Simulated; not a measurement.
# Band structure of LiC

LiC, orthorhombic, space group Immm (No. 71), with a = 3.652 Å, b = 4.831 Å and c = 5.434 Å. The bands below were computed with PBEsol (a plane-wave cutoff of 420 eV and 8 × 8 × 8 k-points). Dots are the computed points. Zero is the top of the valence band.

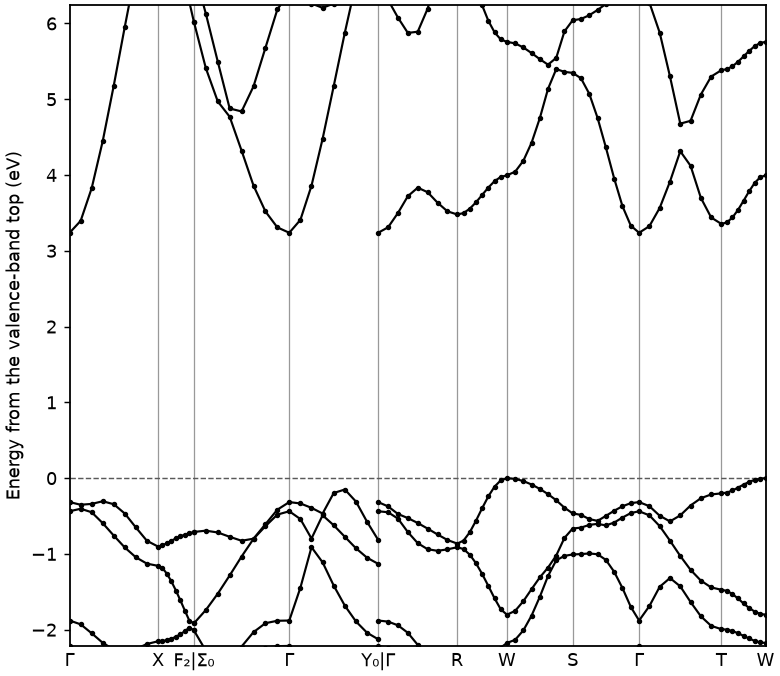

Along this path the valence-band top lies at W and the conduction-band bottom at Γ. That makes an indirect gap of 3.24 eV. Vertical transitions start at 3.55 eV, at Γ and T. PBEsol as a rule gives too small a gap, so the measured one is probably larger.

What the underlying runs cost (PBEsol, LiC, 4 atoms, k-mesh 8×8×8, cutoff 420 eV), all on 2 threads of Arm Neoverse V2, shared host:

| run | dense mesh | wall time |
| --- | --- | --- |
| relaxation of atoms | – | 6.6 s |
| SCF, dense-mesh levels and bands, from a saved state | 12×12×12 | 4.8 s |
